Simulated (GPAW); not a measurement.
# X-ray absorption near the K edge of Na, by direction of the field

Na (space group P6₃/mmc, No. 194); a = 3.767 Å and c = 6.154 Å. Nearest to the absorbing atom are 12 Na at 3.77 Å. The Na K edge was computed with LDA in GPAW, from dipole transitions into the empty bands. One of the 6 atoms of the repeated cell carries a core hole, and the excited electron sits in the lowest empty state. The lines are broadened by a Gaussian of 0.9 eV full width that widens to 3.5 eV at 25 eV.

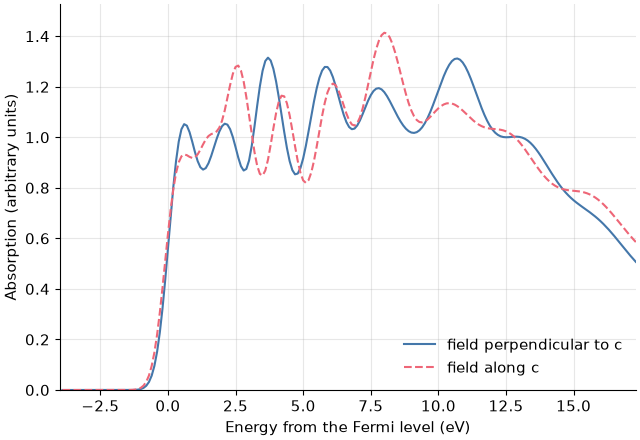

The highest maximum belongs to the field along c, at 8.0 eV; the curve for the field perpendicular to c peaks at 3.7 eV with 93 % of that height. At a K edge the field picks out the empty p states that point along it, so the difference shows how these are oriented. The curves are means over the equivalent atoms of the cell. Only 6.5 Å part a hole from its images, so a larger cell could change the shape somewhat. Part of the fall towards the end of the range may be lost weight, since the method's partial waves grow incomplete there. Na normally takes another structure (Im3̄m).

The underlying crystal structure is not the ambient form of Na, or its cell was measured under non-ambient conditions.

Measured cost of the runs behind these results (GPAW, LDA, Na, cutoff 500 eV), all on 4 MPI ranks of Arm Neoverse V2, shared host:

| run | atoms | k-mesh | spectrum's k-mesh | empty bands | core hole | wall time |
| --- | --- | --- | --- | --- | --- | --- |
| SCF | 2 | 8×8×4 | – | – | – | 5.1 s |
| core-level spectrum | 6 | 4×4×4 | 5×5×5 | 138 | XCH | 5.7 min |
